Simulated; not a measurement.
## Magnetic state of EuCd from several starts

A self-consistent run ends on one state, which hangs on the start. Several orders of EuCd are therefore started and their energies compared.

Program: an electronic-structure code. Level of theory: LDA with U = 3.6 eV on Eu f; plane-wave spin-polarised DFT, collinear, default PAW files, self-consistent single point. Results are calculated unless marked as measured.

**1. Set-up**

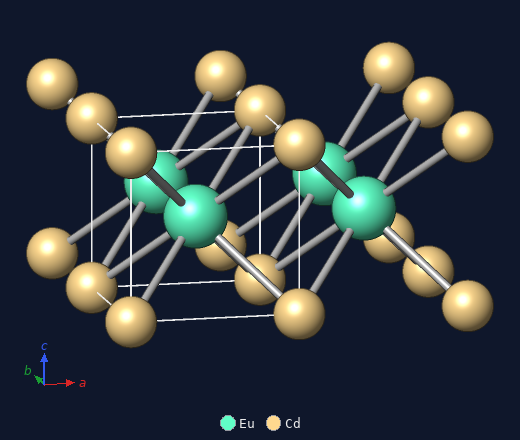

The starting structure, seen slightly off an axis (europium green, cadmium orange). 2×2×1 cells are drawn. Some periodic images of atoms are drawn too.

**2. Run 1 (ferro +)**

The density is converged from the given moments; the state reached depends on that start.

All moments start parallel, the simplest order.

The input, input.yaml:

```yaml
crystal:
  lattice:
    - [3.91685441, 0.0, 0.0]
    - [0.0, 3.91685441, 0.0]
    - [0.0, 0.0, 3.91685441]
  atoms:
    - { symbol: Eu, position: [0.5, 0.5, 0.5], spin: 7.0 }
    - { symbol: Cd, position: [0.0, 0.0, 0.0] }
magnetization:
  spin_polarized: true
kpoints:
  mp_grid: { grid: [10, 10, 10] }
hamiltonian:
  xc: lda
  hubbard: { sites: [{ species: Eu, l: f, u_eff: 3.6 }] }
scf:
  occupations: { method: fermi_dirac, width: 0.1 }
  lower_state_search: "off"
checkpoint:
  write: ground.run
  compress: false
  write_wavefunctions: false
  write_every: 100000
```

Started as:

```
$ dft run input.yaml --threads 2 --pin off --max-ram 5120MiB --backend cpu --events-out ev --progress --plain --runs-dir out
```

Numbers of over 12 decimals in the logs are rounded to 6 here.

Log:

```text
Eu: projections on atomic orbitals take those of the free atom [Kr 4d10] 4f7 5s2 5p6 5d0 6s2, of charge +0.00 (hamiltonian.pseudopotentials.projection_atoms); the dataset's partial waves leave at most 1.0e-3 of an orbital's norm unspanned inside its sphere
Cd: projections on atomic orbitals take those of the free atom [Ar 3d10] 4s2 4p6 4d10 5s2, of charge +0.00 (hamiltonian.pseudopotentials.projection_atoms); the dataset's partial waves leave at most 1.3e-5 of an orbital's norm unspanned inside its sphere
Engine: dft, aarch64-unknown-linux-gnu
Pseudopotentials: kind: paw
Pseudopotential: Eu, paw, valence charge 17, recommended cutoff 420 eV (normal), Eu.paw
Pseudopotential: Cd, paw, valence charge 20, recommended cutoff 420 eV (normal), Cd.paw
Functional definition: SPW92
  exchange = slater_x
  correlation = pw_c
Crystal: 2 atoms, lattice volume = 60.091 Å³
Basis set: ecut = 420 eV, 1189 PW (Γ)
Bands: 27, of which v1, the nominal top of the filled ones, is band 19 counted from 1 (18 counted from 0)
Symmetry: 48 space group operations
Space group: Pm-3m (ITA 221), of the structure as read, at distance tolerance 3.9e-5 Å
Magnetic group: BNS 221.92 (UNI 1594), of the structure as read, at distance tolerance 3.9e-5 Å
k-points: 56 of 1000
Non-local potential: Eu, projectors of the file, l = 0: 3, l = 1: 2, l = 2: 2, l = 3: 3
Non-local potential: Cd, projectors of the file, l = 0: 3, l = 1: 2, l = 2: 2, l = 3: 1
PAW form: soft (Blöchl's): semilocal exchange-correlation on the pseudo side does not see the compensation charge
PAW frozen core: Eu, regenerated for the run's functional, and the local potential with it (the file was generated under x = pbe(κ = 0.804, μ = 0.219515), c = pbe(β = 0.066725))
PAW frozen core: Cd, regenerated for the run's functional, and the local potential with it (the file was generated under x = pbe(κ = 0.804, μ = 0.219515), c = pbe(β = 0.066725))
PAW one-centre angular grid: Eu, 590 points (default); XC on 64 Gauss nodes
PAW one-centre angular grid: Cd, 590 points (default); XC on 64 Gauss nodes
Initial density: superposition of atomic densities (chi_scale 0.1, normalization cell)
Starting moments: Σ|m| = 7 μB on 1 of 2 sites
Initial wavefunctions: pseudopotential atomic-orbital guess
Functional: x = slater, c = lda
SCF iter   1: F=—  HF=-16682.964116 eV  |F-HF|=—  |Δ(HF+E_count)|=         —  Δρ=2.68e-1 (↑2.68e-1 ↓1.99e-1)  dr2=4.19e0  dr2_m=2.97e1  M=7.847 μB ∫|m|=7.859 μB  β_m=1.00  ethr=3.10e-3  ⟨swp⟩=5.3  Hψ=10795  notcnv=0
preconditioner: auto → Kerker (q_TF=auto, 2.516 Å⁻¹)  [metal: Δε(μ)=0.016 eV  Ē_g=10.980 eV  σ=0.100 eV  W_gap=0.04  n_scr=18 (ndim 8)  ℏωp=24.9 eV  f_vac=0.000  D(μ)=2.43/eV (n_scr^D=18)]
spin=Collinear: Kerker preconditioning applied to the charge; magnetization (m = ρ↑ − ρ↓) channel mixes plain (no charge-response kernel on spin).
SCF iter   2: F=—  HF=-16675.126741 eV  |F-HF|=—  |Δ(HF+E_count)|=    7.84e0  Δρ=4.80e-2 (↑4.80e-2 ↓2.00e-2)  dr2=1.09e0  dr2_m=5.49e-1  M=7.496 μB ∫|m|=7.510 μB  β_m=1.00  ethr=3.10e-3  ⟨swp⟩=3.1  Hψ=7991  notcnv=0
SCF iter   3: F=—  HF=-16678.328591 eV  |F-HF|=—  |Δ(HF+E_count)|=    3.20e0  Δρ=9.67e-3 (↑9.67e-3 ↓5.86e-3)  dr2=1.94e-1  dr2_m=7.50e-3  M=7.294 μB ∫|m|=7.303 μB  β_m=1.00  ethr=2.96e-3  ⟨swp⟩=3.3  Hψ=6417  notcnv=0  defer=2
SCF iter   4: F=—  HF=-16681.477483 eV  |F-HF|=—  |Δ(HF+E_count)|=    3.15e0  Δρ=6.15e-3 (↑6.15e-3 ↓5.42e-3)  dr2=2.64e-2  dr2_m=1.13e-2  M=7.205 μB ∫|m|=7.211 μB  β_m=0.30  ethr=5.26e-4  ⟨swp⟩=2.9  Hψ=6785  notcnv=0  defer=70
SCF iter   5: F=—  HF=-16683.017544 eV  |F-HF|=—  |Δ(HF+E_count)|=    1.54e0  Δρ=4.69e-3 (↑2.92e-3 ↓4.69e-3)  dr2=4.16e-3  dr2_m=7.44e-3  M=7.187 μB ∫|m|=7.192 μB  β_m=0.30  ethr=7.14e-5  ⟨swp⟩=2.3  Hψ=5935  notcnv=0  defer=74
SCF iter   6: F=—  HF=-16683.567418 eV  |F-HF|=—  |Δ(HF+E_count)|=   5.50e-1  Δρ=5.00e-3 (↑5.00e-3 ↓4.15e-3)  dr2=8.97e-4  dr2_m=1.11e-2  M=7.168 μB ∫|m|=7.173 μB  β_m=0.30  ethr=1.13e-5  ⟨swp⟩=2.5  Hψ=5467  notcnv=0  defer=74
SCF iter   7: F=—  HF=-16683.817638 eV  |F-HF|=—  |Δ(HF+E_count)|=   2.50e-1  Δρ=3.68e-3 (↑3.66e-3 ↓3.68e-3)  dr2=1.47e-4  dr2_m=7.36e-3  M=7.163 μB ∫|m|=7.168 μB  β_m=0.30  ethr=2.42e-6  ⟨swp⟩=2.5  Hψ=5642  notcnv=0  defer=74
SCF iter   8: F=—  HF=-16683.934908 eV  |F-HF|=—  |Δ(HF+E_count)|=   1.17e-1  Δρ=3.47e-3 (↑3.47e-3 ↓3.02e-3)  dr2=1.72e-4  dr2_m=5.78e-3  M=7.156 μB ∫|m|=7.161 μB  β_m=0.30  ethr=3.98e-7  ⟨swp⟩=3.1  Hψ=6256  notcnv=0  defer=74
SCF iter   9: F=—  HF=-16683.991301 eV  |F-HF|=—  |Δ(HF+E_count)|=   5.64e-2  Δρ=2.58e-3 (↑1.83e-3 ↓2.58e-3)  dr2=6.49e-4  dr2_m=2.56e-3  M=7.158 μB ∫|m|=7.162 μB  β_m=0.30  ethr=3.98e-7  ⟨swp⟩=2.6  Hψ=5198  notcnv=0  defer=74
SCF iter  10: F=—  HF=-16684.018916 eV  |F-HF|=—  |Δ(HF+E_count)|=   2.76e-2  Δρ=2.00e-3 (↑1.76e-3 ↓2.00e-3)  dr2=5.95e-5  dr2_m=1.94e-3  M=7.154 μB ∫|m|=7.158 μB  β_m=0.30  ethr=3.98e-7  ⟨swp⟩=2.0  Hψ=5241  notcnv=0  defer=74
Mixer restart at iter 10: flushing history
spin-set hold released at iteration 10 (site moments contracting): the magnetisation degrees of freedom join the quasi-Newton model from the next iteration; the mixer history was flushed
SCF iter  11: F=—  HF=-16684.032475 eV  |F-HF|=—  |Δ(HF+E_count)|=   1.36e-2  Δρ=1.58e-3 (↑1.39e-3 ↓1.58e-3)  dr2=3.56e-5  dr2_m=1.21e-3  M=7.153 μB ∫|m|=7.156 μB  β_m=0.64  ethr=1.61e-7  ⟨swp⟩=2.0  Hψ=4754  notcnv=0  defer=78
SCF iter  12: F=—  HF=-16684.046376 eV  |F-HF|=—  |Δ(HF+E_count)|=   1.39e-2  Δρ=3.59e-4 (↑3.59e-4 ↓2.44e-4)  dr2=5.30e-6  dr2_m=4.98e-5  M=7.149 μB ∫|m|=7.152 μB  β_m=0.82  ethr=9.62e-8  ⟨swp⟩=3.0  Hψ=6431  notcnv=0  defer=80
SCF iter  13: F=—  HF=-16684.046397 eV  |F-HF|=—  |Δ(HF+E_count)|=   2.10e-5  Δρ=7.96e-5 (↑7.96e-5 ↓5.38e-5)  dr2=7.46e-6  dr2_m=6.76e-7  M=7.149 μB ∫|m|=7.153 μB  β_m=0.76  ethr=1.43e-8  ⟨swp⟩=2.1  Hψ=4251  notcnv=0  defer=80
SCF iter  14: F=—  HF=-16684.046396 eV  |F-HF|=—  |Δ(HF+E_count)|=   9.94e-7  Δρ=1.29e-4 (↑1.29e-4 ↓1.21e-5)  dr2=6.48e-6  dr2_m=2.68e-6  M=7.148 μB ∫|m|=7.152 μB  β_m=0.62  ethr=1.43e-8  ⟨swp⟩=2.1  Hψ=4542  notcnv=0  defer=80
SCF iter  15: F=—  HF=-16684.046394 eV  |F-HF|=—  |Δ(HF+E_count)|=   2.10e-6  Δρ=4.94e-5 (↑4.94e-5 ↓4.32e-6)  dr2=9.79e-7  dr2_m=3.86e-7  M=7.148 μB ∫|m|=7.152 μB  β_m=0.48  ethr=1.43e-8  ⟨swp⟩=1.5  Hψ=3369  notcnv=0  defer=83
iter 16 met the thresholds in force, and the SCF goes on: an eigenvalue changes by 1.34 meV, over its tolerance of 0.50 meV (output.eigenvalues, Limitations)
SCF iter  16: F=-16684.046393 eV  HF=-16684.046393 eV  |F-HF|=5.66e-8  |Δ(HF+E_count)|=   3.72e-7  Δρ=9.27e-6 (↑9.27e-6 ↓1.25e-6)  dr2=3.34e-8  dr2_m=1.41e-8  M=7.148 μB ∫|m|=7.152 μB  β_m=0.74  ethr=2.70e-10  ⟨swp⟩=2.3  Hψ=8016  notcnv=0
SCF iter  17: F=-16684.046393 eV  HF=-16684.046393 eV  |F-HF|=2.40e-10  |Δ(HF+E_count)|=   1.49e-8  Δρ=6.58e-7 (↑6.58e-7 ↓3.98e-7)  dr2=4.40e-10  dr2_m=7.72e-11  M=7.148 μB ∫|m|=7.152 μB  ethr=9.03e-11  ⟨swp⟩=1.1  Hψ=7710  notcnv=0
SCF 1 converged in 17 iterations: F = -16684.046393 eV  dr2 = 4.40e-10
  greatest PAW one-centre occupation: 1.001 electrons in one spin orbital (limit 2), on the Eu atom at site 0 (counted from 0), in its partial waves of l = 0
SCF converged after 17 iterations
an eigenvalue changed by more than its tolerance at an iteration that met the thresholds in force, so the SCF went on 1 time: the last check found none over its tolerance
Magnetization: 7.1485 μB (22.0742 up, 14.9258 down)
Absolute magnetization: 7.1534 μB (∫|ρ↑−ρ↓|, with the PAW one-centre terms)
Spin contamination: 0.0165 ħ² per cell (⟨S²⟩ above its minimum at these occupations)
Per-site moments (μB) at R_I (Å): [(6.931367, 1.399239), (0.028881, 1.399239)]
Free energy (F): -16684.046393 eV
Harris-Foulkes:  -16684.046393 eV  (|F-HF|=2.40e-10)
Internal energy: -16684.005021 eV  (E = F + TS)
E sigma→0 (E₀):  -16684.025707 eV
Entropy (-TS):   -0.041372 eV (-20.686 meV/atom)
Fermi energy:    11.140217 eV
--- Per-component energies (eV) ---
  E_band       = -467.375394
  E_kinetic    = 855.446600
  E_local      = -5322.278310  (includes V_loc(G=0)·N_el)
  E_nonlocal   = 523.989286
  E_hartree    = 2340.467416
  E_xc         = -350.248657
  E_vxc        = -422.650734  (∫ρ·V_xc dr)
  E_hubbard    = 0.098211  (on-site DFT+U / exact-exchange correction)
  E_vhub       = -12.334463  (the Hubbard potential's part of the band-sum identity)
  E_paw        = -10137.575632  (= ΣΔE_a)
  E_vpaw       = -770.482718  (= ΣTr[D̂ρ^β])
  E_aug_tail   = 0.000010  (compensation charges beyond the density's cutoff)
  E_ewald      = -4595.805402
  E_core_change = 1.901457  (= ΣΔE_core)
  E_smearing   = -0.041372  (= −TS)
  E_closure    = -0.000000  (closes the sum)
  Σ components = -16684.046393   (vs F -16684.046393, Δ=0.00e0)
Occupation matrices written to <dir>
```

The job ended after 8.5 s (2 threads of Arm Neoverse V2, shared host; peak memory 0.45 GiB; 16 s of CPU time).

Reading the cycles: dr2 is the Hartree energy of the density residual (eV), the measure of convergence; HF is the Harris–Foulkes estimate of the energy, which meets the free energy F at convergence.

Site moment by atom:

```csv
atom,site moment (μB)
Eu1,6.93
Cd2,0.03
```

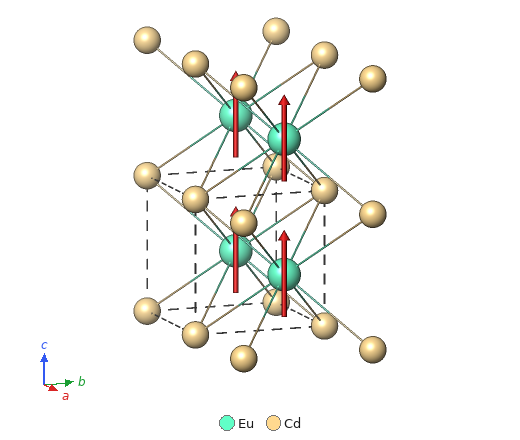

Site moment as arrows, the longest 6.93 μB. Up and down stand for the sign. Arrows give size and sign along the axis of quantisation, drawn up and down the page. 2×1×2 cells are drawn. Some periodic images of atoms are drawn too.

The run ends ferromagnetic, with moments up to 6.93 μB.

**3. Run 2 (antiferro q=(0,1/2,1/2) +−)**

Wavevectors q are in fractions of the reciprocal vectors of the first cell as typed.

Now an order with opposed moments, at the same cutoff and smearing.

This order needs a doubled cell of 4 atoms.

input.yaml, the sections that differ from step 2:

```yaml
crystal:
  lattice:
    - [3.91685441, 0.0, 0.0]
    - [0.0, 7.83370882, 0.0]
    - [0.0, 3.91685441, 3.91685441]
  atoms:
    - { symbol: Eu, position: [0.5, 0.0, 0.5], spin: 7.0 }
    - { symbol: Eu, position: [0.5, 0.5, 0.5], spin: -7.0 }
    - { symbol: Cd, position: [0.0, 0.0, 0.0] }
    - { symbol: Cd, position: [0.0, 0.5, 0.0] }
kpoints:
  mp_grid: { grid: [10, 5, 10] }
# magnetization, hamiltonian, scf, checkpoint: as in step 2
```

Log:

```text
[...]
Crystal: 4 atoms, lattice volume = 120.183 Å³
Basis set: ecut = 420 eV, 2369 PW (Γ)
Bands: 53, of which v1, the nominal top of the filled ones, is band 37 counted from 1 (36 counted from 0)
Symmetry: 16 space group operations
[...]
k-points: 72 of 500
[...]
Starting moments: Σ|m| = 14 μB on 2 of 4 sites
Starting magnetic order: antiferromagnet; a translation exchanges its spin sublattices: spin-degenerate at every k-point
[...]
SCF iter   1: F=—  HF=-33366.085475 eV  |F-HF|=—  |Δ(HF+E_count)|=         —  Δρ=2.36e-1 (↑2.36e-1 ↓2.36e-1)  dr2=8.20e0  dr2_m=5.95e1  M=0.000 μB ∫|m|=15.157 μB  β_m=1.00  ethr=3.10e-3  ⟨swp⟩=6.0  Hψ=13122  notcnv=0  defer=27
[...]
SCF iter  14: F=-33368.122068 eV  HF=-33368.122068 eV  |F-HF|=1.43e-8  |Δ(HF+E_count)|=   1.58e-9  Δρ=1.92e-6 (↑1.92e-6 ↓1.92e-6)  dr2=2.35e-8  dr2_m=1.49e-9  M=0.000 μB ∫|m|=14.439 μB  ethr=1.35e-10  ⟨swp⟩=15.2  Hψ=18692  notcnv=0
SCF 1 converged in 14 iterations: F = -33368.122068 eV  dr2 = 2.35e-8
[...]
SCF converged after 14 iterations
Magnetization: 0.0000 μB (37.0000 up, 37.0000 down)
Absolute magnetization: 14.4451 μB (∫|ρ↑−ρ↓|, with the PAW one-centre terms)
[...]
Per-site moments (μB) at R_I (Å): [(6.960065, 1.399239), (-6.960065, 1.399239), (-9.378750271609068e-16, 1.399239), (9.48268779252024e-16, 1.399239)]
Free energy (F): -33368.122068 eV
[...]
Internal energy: -33368.046746 eV  (E = F + TS)
E sigma→0 (E₀):  -33368.084407 eV
Entropy (-TS):   -0.075322 eV (-18.830 meV/atom)
Fermi energy:    11.106109 eV
[...]
Occupation matrices written to <dir>
```

Elapsed: 21 s, on 2 threads; peak memory 0.94 GiB.

Site moment by atom:

```csv
atom,site moment (μB)
Eu1,6.96
Eu2,-6.96
Cd3,0.00
Cd4,0.00
```

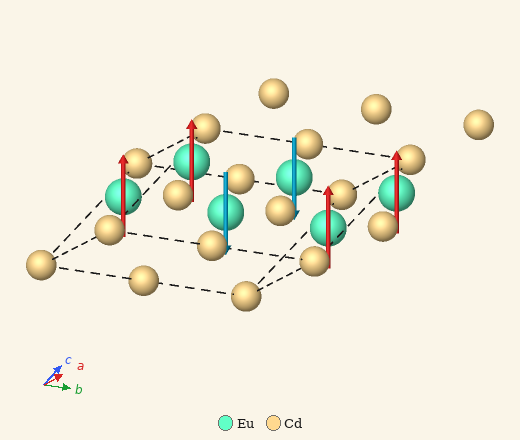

Site moment as arrows, the longest 6.96 μB. Up and down stand for the sign. Arrows give size and sign along the axis of quantisation, drawn up and down the page. The two directions have two colours. 2×1×1 cells are drawn. Some periodic images of atoms are drawn too.

The run ends antiferromagnetic, with moments up to 6.96 μB, 7.32 meV an atom below the first run in free energy.

(Part 1 of 2 ends here.)

[Logs and program files are shortened in this print: banners, set-up blocks, solver, clock and traceback lines can be left out without a mark of their own.]

[Logs are printed without paths, hosts, clocks, repeated set-up lines and the standing remarks that a program may print on its own settings, such as how far it seeks lower states.]

[Hosts, paths, dates, database ids (printed as entryN), source tags and the programs' standing remarks are cut or masked in the printed files.]

[Where a cell is said to come from a database of computed structures, the database is the Materials Project.]
